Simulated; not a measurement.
# Run report: InNH3F3, single-point calculation

The run: single-point calculation of InNH3F3 (In(NH3)F3). Method and program: RKS rPW86-PBE-d4/STO-3G.

Some settings of this run were made unusual or wrong on purpose. The geometry comes from this level: PBE0-D4/def2-SVP. Figures and captions count atoms from 1; the log counts them from 0 in places.

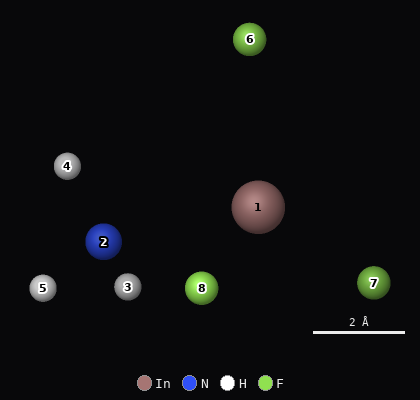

The input geometry (ball-and-stick view, seen at an oblique angle; atoms are numbered from 1 in the order of the input).

**Input file**
```yaml
crystal:
  periodic: [false, false, false]
  atoms:
    - {symbol: In, position_ang: [-0.005208, 0.006678, -2.234495]}
    - {symbol: N, position_ang: [0.004540, -0.005455, 2.079405]}
    - {symbol: H, position_ang: [-1.179405, 1.356186, 2.762199]}
    - {symbol: H, position_ang: [1.780604, 0.336961, 2.750544]}
    - {symbol: H, position_ang: [-0.582099, -1.716857, 2.749526]}
    - {symbol: F, position_ang: [3.601218, 0.675529, -2.706956]}
    - {symbol: F, position_ang: [-2.388085, 2.797229, -2.693841]}
    - {symbol: F, position_ang: [-1.231546, -3.450270, -2.706383]}
basis:
  gaussian: {orbitals: STO-3G}
hamiltonian: {xc: {name: rPW86-PBE}, dispersion: d4}
scf: {omitted_lower_state_checks: [starts]}
output: {forces: true}
```

Run on 4 threads of Arm Neoverse N1, 40 GiB of memory available, shared host.

Launched with:
```bash
dft run in.yaml --threads 4 --pin off --events-out ev --progress --plain --max-ram 3916MiB
```

**What the program printed**
```
Functional definition: rPW86-PBE
  name "rPW86-PBE"
  cite "Murray, Lee & Langreth, J. Chem. Theory Comput. 5, 2754 (2009) doi:10.1021/ct900365q"
  cite "Perdew, Burke & Ernzerhof, Phys. Rev. Lett. 77, 3865 (1996) doi:10.1103/PhysRevLett.77.3865"
  parent pbe
  exchange = rpw86_x
  correlation = pbe_c
these checks for a lower state are left out or cut short: starts
656 factors; integrals over basis functions are off by at most 3.2e-5 eV
mean field evaluation 1: about -163400.1158 eV, gradient 1.5e2 eV
mean field evaluation 2: about -163802.8155 eV, gradient 2.0e1 eV
mean field evaluation 4: about -163145.7780 eV, gradient 1.8e2 eV
mean field evaluation 8: about -163853.2460 eV, gradient 1.8e2 eV
mean field evaluation 16: about -164254.4618 eV, gradient 4.3e1 eV
mean field evaluation 32: about -164261.7201 eV, gradient 1.6e-1 eV
mean field evaluation 64: about -164261.7320 eV, gradient 3.4e-1 eV
mean field -164261.73238979 eV, -6036.5073247236 hartree, gradient 2.5e-9 eV, S^2 0.000000; 0 other end points of the search recorded, 0 dependent functions left out
the calculation of the forces begins
reference -164261.73248665 eV, -6036.5073282831 hartree; 43, 43 occupied and 7, 7 virtual orbitals, 656 factors
Total energy: -164261.82125137 eV, -6036.5105903264 hartree
Atom 0 at    -0.005208     0.006678    -2.234495 Å, force    -0.001292    -0.000002    -0.109293 eV/Å
Atom 1 at     0.004540    -0.005455     2.079405 Å, force     0.008045    -0.010734     2.947440 eV/Å
Atom 2 at    -1.179405     1.356186     2.762199 Å, force     2.657602    -3.056694    -1.051073 eV/Å
Atom 3 at     1.780604     0.336961     2.750544 Å, force    -3.983437    -0.769955    -1.024941 eV/Å
Atom 4 at    -0.582099    -1.716857     2.749526 Å, force     1.317421     3.837822    -1.022619 eV/Å
Atom 5 at     3.601218     0.675529    -2.706956 Å, force    -0.735054    -0.136299     0.087649 eV/Å
Atom 6 at    -2.388085     2.797229    -2.693841 Å, force     0.486355    -0.569168     0.085164 eV/Å
Atom 7 at    -1.231546    -3.450270    -2.706383 Å, force     0.250359     0.705030     0.087673 eV/Å
Dipole moment:    -0.000418     0.001554    -0.459400 e Å
Checks for a lower state left out: starts
```

**What the run reported**

```csv
quantity,value
outcome,converged
total energy,−164261.8213 eV
mean-field energy,−164261.7325 eV
dispersion energy,−0.0888 eV
SCF solution under orbital rotations,stable
largest force (length of the vector),4.185 eV/Å
dipole moment,2.21 D
wall time,18 s (CPU time 66 s)
peak memory,0.39 GiB
```

**Diagnosis**

The input was spoiled on purpose: the coordinates are scaled as if typed in the wrong unit. The run converged all the same; its numbers are those of the faulty input and shouldn't be used.
